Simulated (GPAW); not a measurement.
## BP: what the settings do to the optical spectrum

How far do the settings move the optical read-outs of BP?

Calculated with GPAW 26.7.0; DFT, PBE, plane-wave PAW (GPAW data sets), scalar-relativistic, RPA, optical limit.

## 1. The structure

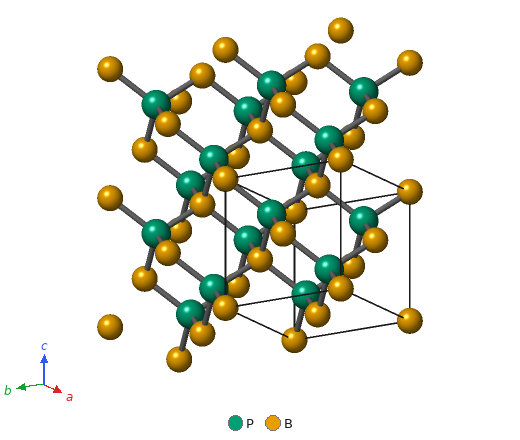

The cell as given, from a free direction (phosphorus teal, boron orange). 1×2×2 cells are drawn. This picture shows the conventional cell, with its axes. Bonds to atoms that aren't drawn are left out. Some periodic images of atoms are drawn too.

Coordinates:

```xyz
2
Lattice="0.0000 2.2690 2.2690 2.2690 0.0000 2.2690 2.2690 2.2690 0.0000" Properties=species:S:1:pos:R:3 pbc="T T T"
P     3.4035    3.4035    3.4035
B     0.0000    0.0000    0.0000
```

## 2. Dielectric function, RPA

Local fields let the induced charge screen the field inside the cell, which as a rule lowers ε, most along directions where the density is uneven.

df.py reads:

```python
from gpaw.response.df import DielectricFunction

df = DielectricFunction('full.gpw', frequencies={'type': 'nonlinear', 'domega0': 0.03, 'omega2': 8},
                        ecut=50,
                        eta=0.15,
                        nbands=18,
                        txt='df.txt')
for direction in ['x']:
    df.get_dielectric_function(xc='RPA', direction=direction, filename=f'df_{direction}.csv')
```

On the command line:

```bash
OMP_NUM_THREADS=1 python df.py
```

Numbers of over 12 decimals in the logs are rounded to 6 here.

Log:

```text
Using integrator: PointIntegrator
NonLinearFrequencyDescriptor(from 0.000 to 46.898 eV, 457 points)
Nonperiodic BCs:  [False False False]
Using integrator: PointIntegrator
NonLinearFrequencyDescriptor(from 0.000 to 46.898 eV, 457 points)
Nonperiodic BCs:  [False False False]

Calculating chi0 body with:
    Ground state adapter containing:
    Number of spins: 1
    Number of kpoints: 2197
    Number of irreducible kpoints: 84
    Number of completely occupied states: 4
    Number of partially occupied states: 4

    Linear response parametrization:
    q_c: [0.0, 0.0, 0.0]
[...]
Calculating chi0 optical extensions with:
    Ground state adapter containing:
    Number of spins: 1
    Number of kpoints: 2197
    Number of irreducible kpoints: 84
    Number of completely occupied states: 4
    Number of partially occupied states: 4

    Linear response parametrization:
    Number of frequency points: 457
    Planewave cutoff: 50.0
    Number of bands: 18
    Number of planewaves: 15
    Broadening (eta): 0.15
Integrating chi0 head and wings.

Symmetries of q_c:
    Direct symmetries (Uq -> q): 24
    Indirect symmetries (TUq -> q): 24
In total 48 allowed symmetries.

84 groups of equivalent kpoints. 96.176604% reduction.

Integral kind: spectral function wings
```

Wall time 2.8 s (1 thread of Intel Xeon 6975P-C (Granite Rapids), shared host); peak memory 0.2 GiB.

This step gave:

| Item | Value |
| --- | --- |
| electronic dielectric constant ε∞, mean over x, y and z (by symmetry where fewer were run) | 8.938 |
| main peak of Im epsilon, first axis | 5.762 eV |

The Im ε, E ∥ x has structure finer than the step of the table below, so its rows give means over 1 eV, whole bins alone (the curve runs from 0 to 14.0 eV). Peaks (eV: height): 5.8: 30.0, 6.6: 23.8.

Values under the direct gap are tails of Lorentzian lines. Table of Im ε, E ∥ x by photon energy; means over each step:

```csv
photon energy (eV),"Im ε, E ∥ x"
1,0.0755
2,0.199
3,0.758
4,4.56
5,12.1
6,22.5
7,15.4
8,5.66
9,5.72
10,3.21
11,2.07
12,2.11
13,1.28
```

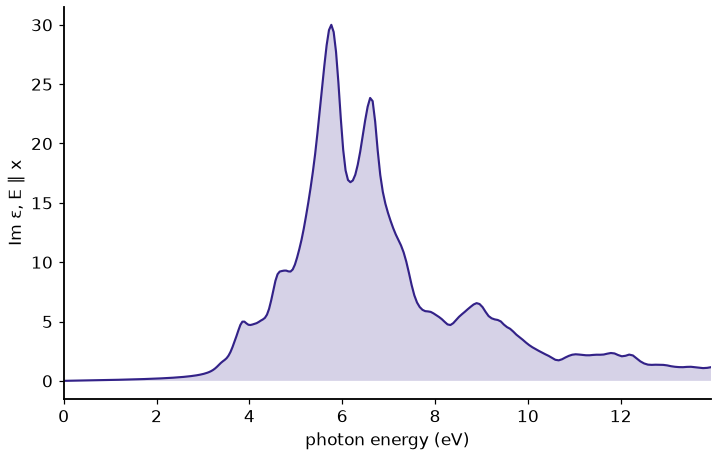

Im ε, E ∥ x, plotted against photon energy.

## 3. Scissors of 0.4 eV

A scissors shift moves all empty bands up rigidly, as a cheap stand-in for the quasiparticle correction.

Edit df.py of step 2 so:

```diff
@@ -6,2 +6,3 @@
                         nbands=18,
+                        eshift=0.4,
                         txt='df.txt')
```

On the command line:

```bash
OMP_NUM_THREADS=1 python df.py
```

Log:

```text
Using integrator: PointIntegrator
NonLinearFrequencyDescriptor(from 0.000 to 46.898 eV, 457 points)
Nonperiodic BCs:  [False False False]
Using integrator: PointIntegrator
NonLinearFrequencyDescriptor(from 0.000 to 46.898 eV, 457 points)
Nonperiodic BCs:  [False False False]

Calculating chi0 body with:
    Ground state adapter containing:
    Number of spins: 1
    Number of kpoints: 2197
    Number of irreducible kpoints: 84
    Number of completely occupied states: 4
    Number of partially occupied states: 4

    Linear response parametrization:
    q_c: [0.0, 0.0, 0.0]
[...]
Calculating chi0 optical extensions with:
    Ground state adapter containing:
    Number of spins: 1
    Number of kpoints: 2197
    Number of irreducible kpoints: 84
    Number of completely occupied states: 4
    Number of partially occupied states: 4

    Linear response parametrization:
    Number of frequency points: 457
    Planewave cutoff: 50.0
    Number of bands: 18
    Number of planewaves: 15
    Broadening (eta): 0.15
Integrating chi0 head and wings.

Symmetries of q_c:
    Direct symmetries (Uq -> q): 24
    Indirect symmetries (TUq -> q): 24
In total 48 allowed symmetries.

84 groups of equivalent kpoints. 96.176604% reduction.

Integral kind: spectral function wings
```

It took 2.9 s on 1 thread; peak memory 0.2 GiB.

Read-outs, printed or worked out from the files:

* electronic dielectric constant ε∞, mean over x, y and z (by symmetry where fewer were run): 8.460
* main peak of Im epsilon, first axis: 6.162 eV

The Im ε has structure finer than the step of the table below, so its rows give means over 0.5 eV, whole bins alone (the curve runs from 0 to 14.0 eV). Peaks (eV: height): base run 5.77: 30.0, 6.60: 23.8; scissors of 0.4 eV 6.18: 30.0, 7.04: 23.8.

The runs together. The Im ε by photon energy; means over each step:

```csv
photon energy (eV),base run,scissors of 0.4 eV
0.5,0.0351,0.0283
1.0,0.0743,0.0593
1.5,0.123,0.0967
2.0,0.193,0.146
2.5,0.311,0.221
3.0,0.615,0.355
3.5,2.14,0.773
4.0,4.80,2.82
4.5,7.29,4.93
5.0,10.7,8.11
5.5,22.3,12.1
6.0,22.1,25.0
6.5,21.0,19.8
7.0,14.5,21.1
7.5,8.33,13.1
8.0,5.52,7.32
8.5,5.34,5.30
9.0,6.04,5.67
9.5,4.68,5.83
10.0,3.14,4.40
10.5,2.03,2.88
11.0,2.14,1.95
11.5,2.21,2.18
12.0,2.20,2.25
12.5,1.59,2.14
13.0,1.28,1.46
13.5,1.15,1.24
```

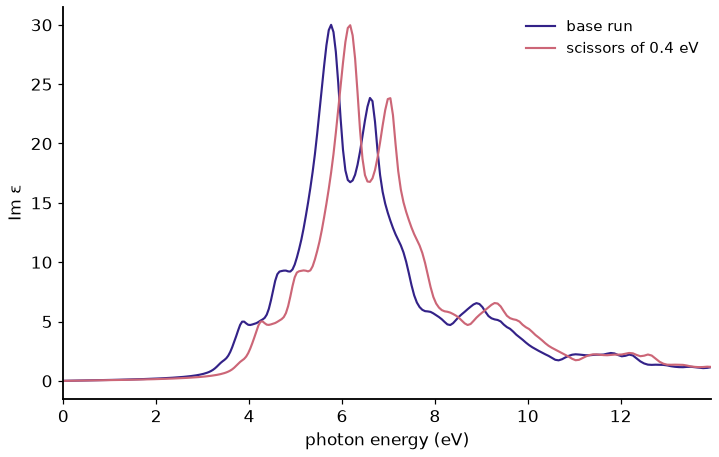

Im ε against photon energy.

ε∞ goes from 8.94 to 8.46 and the main peak goes from 5.76 to 6.16 eV, at about the same cost.

## 4. Scissors of 0.8 eV

Edit df.py of step 3 so:

```diff
@@ -6,3 +6,3 @@
                         nbands=18,
-                        eshift=0.4,
+                        eshift=0.8,
                         txt='df.txt')
```

On the command line:

```bash
OMP_NUM_THREADS=1 python df.py
```

Log:

```text
Using integrator: PointIntegrator
NonLinearFrequencyDescriptor(from 0.000 to 46.898 eV, 457 points)
Nonperiodic BCs:  [False False False]
Using integrator: PointIntegrator
NonLinearFrequencyDescriptor(from 0.000 to 46.898 eV, 457 points)
Nonperiodic BCs:  [False False False]

Calculating chi0 body with:
    Ground state adapter containing:
    Number of spins: 1
    Number of kpoints: 2197
    Number of irreducible kpoints: 84
    Number of completely occupied states: 4
    Number of partially occupied states: 4

    Linear response parametrization:
    q_c: [0.0, 0.0, 0.0]
[...]
Calculating chi0 optical extensions with:
    Ground state adapter containing:
    Number of spins: 1
    Number of kpoints: 2197
    Number of irreducible kpoints: 84
    Number of completely occupied states: 4
    Number of partially occupied states: 4

    Linear response parametrization:
    Number of frequency points: 457
    Planewave cutoff: 50.0
    Number of bands: 18
    Number of planewaves: 15
    Broadening (eta): 0.15
Integrating chi0 head and wings.

Symmetries of q_c:
    Direct symmetries (Uq -> q): 24
    Indirect symmetries (TUq -> q): 24
In total 48 allowed symmetries.

84 groups of equivalent kpoints. 96.176604% reduction.

Integral kind: spectral function wings
```

The job ended after 2.9 s (1 thread; peak memory 0.2 GiB).

This step gave:

```
electronic dielectric constant ε∞, mean over x, y and z (by symmetry where fewer were run) : 8.037
main peak of Im epsilon, first axis                                                        : 6.560 eV
```

The Im ε has structure finer than the step of the table below, so its rows give means over 1 eV, whole bins alone (the curve runs from 0 to 14.0 eV). Peaks (eV: height): base run 5.8: 30.0, 6.6: 23.8; scissors of 0.8 eV 6.5: 29.9, 7.4: 23.9.

The runs together. Table of Im ε by photon energy; means over each step:

```csv
photon energy (eV),base run,scissors of 0.8 eV
1,0.0755,0.0488
2,0.199,0.117
3,0.758,0.256
4,4.56,1.22
5,12.1,5.78
6,22.5,15.5
7,15.4,22.0
8,5.66,12.2
9,5.72,5.45
10,3.21,5.48
11,2.07,2.71
12,2.11,2.16
13,1.28,1.95
```

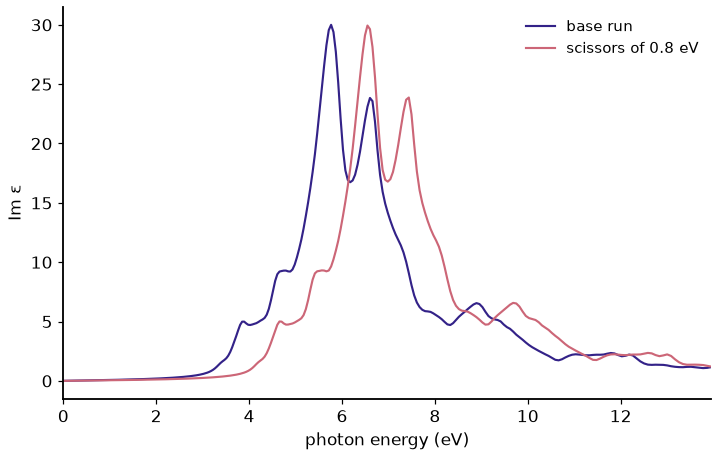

Im ε against photon energy.

ε∞ goes from 8.94 to 8.04 and the main peak goes from 5.76 to 6.56 eV, at about the same cost.

## 5. Scissors of 1.2 eV

The gap is opened by hand; the transitions move up and the static response falls.

Edit df.py of step 4 so:

```diff
@@ -6,3 +6,3 @@
                         nbands=18,
-                        eshift=0.8,
+                        eshift=1.2,
                         txt='df.txt')
```

On the command line:

```bash
OMP_NUM_THREADS=1 python df.py
```

Log:

```text
Using integrator: PointIntegrator
NonLinearFrequencyDescriptor(from 0.000 to 46.898 eV, 457 points)
Nonperiodic BCs:  [False False False]
Using integrator: PointIntegrator
NonLinearFrequencyDescriptor(from 0.000 to 46.898 eV, 457 points)
Nonperiodic BCs:  [False False False]

Calculating chi0 body with:
    Ground state adapter containing:
    Number of spins: 1
    Number of kpoints: 2197
    Number of irreducible kpoints: 84
    Number of completely occupied states: 4
    Number of partially occupied states: 4

    Linear response parametrization:
    q_c: [0.0, 0.0, 0.0]
[...]
Calculating chi0 optical extensions with:
    Ground state adapter containing:
    Number of spins: 1
    Number of kpoints: 2197
    Number of irreducible kpoints: 84
    Number of completely occupied states: 4
    Number of partially occupied states: 4

    Linear response parametrization:
    Number of frequency points: 457
    Planewave cutoff: 50.0
    Number of bands: 18
    Number of planewaves: 15
    Broadening (eta): 0.15
Integrating chi0 head and wings.

Symmetries of q_c:
    Direct symmetries (Uq -> q): 24
    Indirect symmetries (TUq -> q): 24
In total 48 allowed symmetries.

84 groups of equivalent kpoints. 96.176604% reduction.

Integral kind: spectral function wings
```

Run time: 2.8 s. Hardware: 1 thread; peak memory 0.2 GiB.

This step gave:

| Quantity | Value |
| --- | --- |
| electronic dielectric constant ε∞, mean over x, y and z (by symmetry where fewer were run) | 7.664 |
| main peak of Im epsilon, first axis | 6.961 eV |

The Im ε has structure finer than the step of the table below, so its rows give means over 1 eV, whole bins alone (the curve runs from 0 to 14.0 eV). Peaks (eV: height): base run 5.8: 30.0, 6.6: 23.8; scissors of 1.2 eV 7.0: 29.9, 7.8: 23.8.

The runs together. Im ε against photon energy; means over each step:

```csv
photon energy (eV),base run,scissors of 1.2 eV
1,0.0755,0.0403
2,0.199,0.0936
3,0.758,0.190
4,4.56,0.524
5,12.1,3.69
6,22.5,9.53
7,15.4,22.3
8,5.66,17.5
9,5.72,6.64
10,3.21,5.74
11,2.07,3.79
12,2.11,2.09
13,1.28,2.21
```

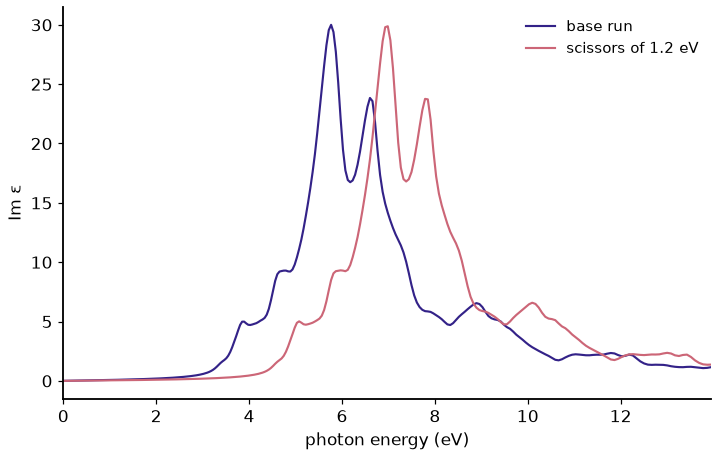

Im ε, plotted against photon energy.

ε∞ goes from 8.94 to 7.66 and the main peak goes from 5.76 to 6.96 eV, at about the same cost.

## 6. Scissors of 1.6 eV

Edit df.py of step 5 so:

```diff
@@ -6,3 +6,3 @@
                         nbands=18,
-                        eshift=1.2,
+                        eshift=1.6,
                         txt='df.txt')
```

On the command line:

```bash
OMP_NUM_THREADS=1 python df.py
```

Log:

```text
Using integrator: PointIntegrator
NonLinearFrequencyDescriptor(from 0.000 to 46.898 eV, 457 points)
Nonperiodic BCs:  [False False False]
Using integrator: PointIntegrator
NonLinearFrequencyDescriptor(from 0.000 to 46.898 eV, 457 points)
Nonperiodic BCs:  [False False False]

Calculating chi0 body with:
    Ground state adapter containing:
    Number of spins: 1
    Number of kpoints: 2197
    Number of irreducible kpoints: 84
    Number of completely occupied states: 4
    Number of partially occupied states: 4

    Linear response parametrization:
    q_c: [0.0, 0.0, 0.0]
[...]
Calculating chi0 optical extensions with:
    Ground state adapter containing:
    Number of spins: 1
    Number of kpoints: 2197
    Number of irreducible kpoints: 84
    Number of completely occupied states: 4
    Number of partially occupied states: 4

    Linear response parametrization:
    Number of frequency points: 457
    Planewave cutoff: 50.0
    Number of bands: 18
    Number of planewaves: 15
    Broadening (eta): 0.15
Integrating chi0 head and wings.

Symmetries of q_c:
    Direct symmetries (Uq -> q): 24
    Indirect symmetries (TUq -> q): 24
In total 48 allowed symmetries.

84 groups of equivalent kpoints. 96.176604% reduction.

Integral kind: spectral function wings
```

Wall time 2.8 s (1 thread); peak memory 0.2 GiB.

Read-outs, printed or worked out from the files:

| Quantity | Value |
| --- | --- |
| electronic dielectric constant ε∞, mean over x, y and z (by symmetry where fewer were run) | 7.330 |
| main peak of Im epsilon, first axis | 7.361 eV |

The Im ε has structure finer than the step of the table below, so its rows give means over 1 eV, whole bins alone (the curve runs from 0 to 14.0 eV). Peaks (eV: height): base run 5.8: 30.0, 6.6: 23.8; scissors of 1.6 eV 7.4: 29.9, 8.2: 23.9.

The runs together. Table of Im ε by photon energy; means over each step:

```csv
photon energy (eV),base run,scissors of 1.6 eV
1,0.0755,0.0337
2,0.199,0.0767
3,0.758,0.148
4,4.56,0.318
5,12.1,2.04
6,22.5,6.75
7,15.4,19.5
8,5.66,19.9
9,5.72,9.75
10,3.21,5.54
11,2.07,4.99
12,2.11,2.36
13,1.28,2.24
```

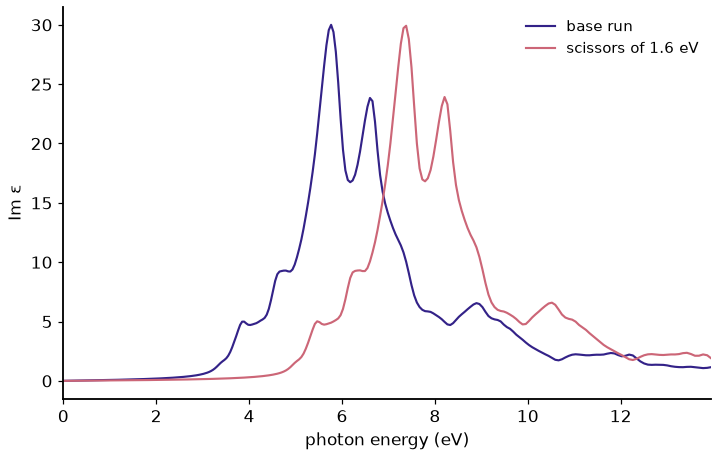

Im ε, plotted against photon energy.

ε∞ goes from 8.94 to 7.33 and the main peak goes from 5.76 to 7.36 eV, at about the same cost.

## 7. Scissors of 2 eV

Edit df.py of step 6 so:

```diff
@@ -6,3 +6,3 @@
                         nbands=18,
-                        eshift=1.6,
+                        eshift=2.0,
                         txt='df.txt')
```

On the command line:

```bash
OMP_NUM_THREADS=1 python df.py
```

Log:

```text
Using integrator: PointIntegrator
NonLinearFrequencyDescriptor(from 0.000 to 46.898 eV, 457 points)
Nonperiodic BCs:  [False False False]
Using integrator: PointIntegrator
NonLinearFrequencyDescriptor(from 0.000 to 46.898 eV, 457 points)
Nonperiodic BCs:  [False False False]

Calculating chi0 body with:
    Ground state adapter containing:
    Number of spins: 1
    Number of kpoints: 2197
    Number of irreducible kpoints: 84
    Number of completely occupied states: 4
    Number of partially occupied states: 4

    Linear response parametrization:
    q_c: [0.0, 0.0, 0.0]
[...]
Calculating chi0 optical extensions with:
    Ground state adapter containing:
    Number of spins: 1
    Number of kpoints: 2197
    Number of irreducible kpoints: 84
    Number of completely occupied states: 4
    Number of partially occupied states: 4

    Linear response parametrization:
    Number of frequency points: 457
    Planewave cutoff: 50.0
    Number of bands: 18
    Number of planewaves: 15
    Broadening (eta): 0.15
Integrating chi0 head and wings.

Symmetries of q_c:
    Direct symmetries (Uq -> q): 24
    Indirect symmetries (TUq -> q): 24
In total 48 allowed symmetries.

84 groups of equivalent kpoints. 96.176604% reduction.

Integral kind: spectral function wings
```

Wall time 2.8 s (1 thread); peak memory 0.2 GiB.

Numbers from this step:

| Property | Result |
| --- | --- |
| electronic dielectric constant ε∞, mean over x, y and z (by symmetry where fewer were run) | 7.029 |
| main peak of Im epsilon, first axis | 7.760 eV |

The Im ε has structure finer than the step of the table below, so its rows give means over 1 eV, whole bins alone (the curve runs from 0 to 14.0 eV). Peaks (eV: height): base run 5.8: 30.0, 6.6: 23.8; scissors of 2 eV 7.8: 29.8, 8.6: 23.8.

The runs together. Im ε against photon energy; means over each step:

```csv
photon energy (eV),base run,scissors of 2 eV
1,0.0755,0.0286
2,0.199,0.0639
3,0.758,0.118
4,4.56,0.229
5,12.1,0.784
6,22.5,4.58
7,15.4,12.1
8,5.66,22.6
9,5.72,15.5
10,3.21,5.71
11,2.07,5.77
12,2.11,3.25
13,1.28,2.09
```

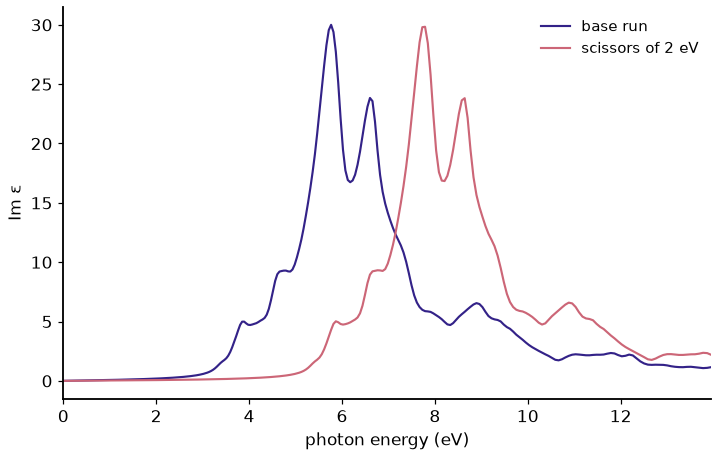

Im ε against photon energy.

ε∞ goes from 8.94 to 7.03 and the main peak goes from 5.76 to 7.76 eV, at about the same cost.

## 8. Cost and result

Times are for 1 thread of Intel Xeon 6975P-C (Granite Rapids), shared host. The runs compared:

```csv
no.,run,"electronic dielectric constant ε∞, mean over x, y and z (by symmetry where fewer were run)","main peak of Im epsilon, first axis (eV)",time,memory (GiB)
1,"dielectric function, RPA",8.938,5.762,2.8 s,0.2
2,scissors of 0.4 eV,8.460,6.162,2.9 s,0.2
3,scissors of 0.8 eV,8.037,6.560,2.9 s,0.2
4,scissors of 1.2 eV,7.664,6.961,2.8 s,0.2
5,scissors of 1.6 eV,7.330,7.361,2.8 s,0.2
6,scissors of 2 eV,7.029,7.760,2.8 s,0.2
```

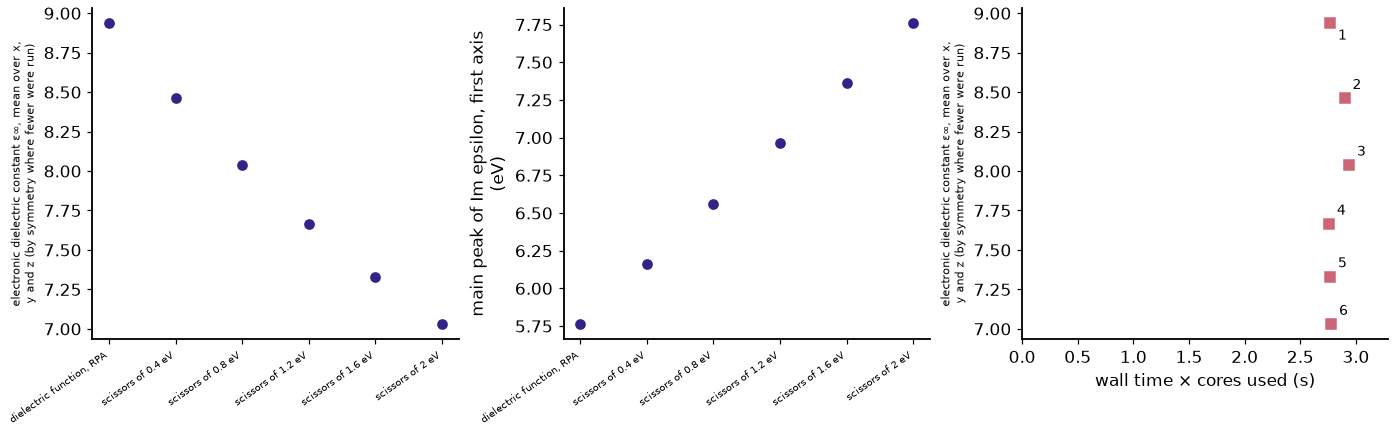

The series as plots; the last panel sets the first result against cost, with the runs numbered as in the table.

## 9. Outcome

| Property | Result |
| --- | --- |
| electronic dielectric constant ε∞, mean over x, y and z (by symmetry where fewer were run) (RPA) | 8.94 |
| main peak of Im epsilon, first axis | 5.76 eV |

In words: ε∞ moves most in “scissors of 2 eV” (-21 %), “scissors of 1.6 eV” (-18 %) and “scissors of 1.2 eV” (-14 %). Local fields change the static value along x from 9.42 to 8.94 (-5 %). Across the runs of step 8 the electronic dielectric constant ε∞, mean over x, y and z (by symmetry where fewer were run) runs from 7.03 (scissors of 2 eV) to 8.94 (dielectric function, RPA). Excitons and phonon-assisted transitions are missing; PBE gaps are as a rule too small, which pulls the onset down and ε∞ up. The sum runs over mesh points, so small or evenly spaced maxima can still be ripples of the mesh.

[Machine, clock and banner lines and Python warnings are left out of the logs.]

[Logs are printed without paths, hosts, clocks, repeated set-up lines and the standing remarks that a program may print on its own settings, such as how far it seeks lower states.]

[Hosts, paths, dates, database ids (printed as entryN), source tags and the programs' standing remarks are cut or masked in the printed files.]
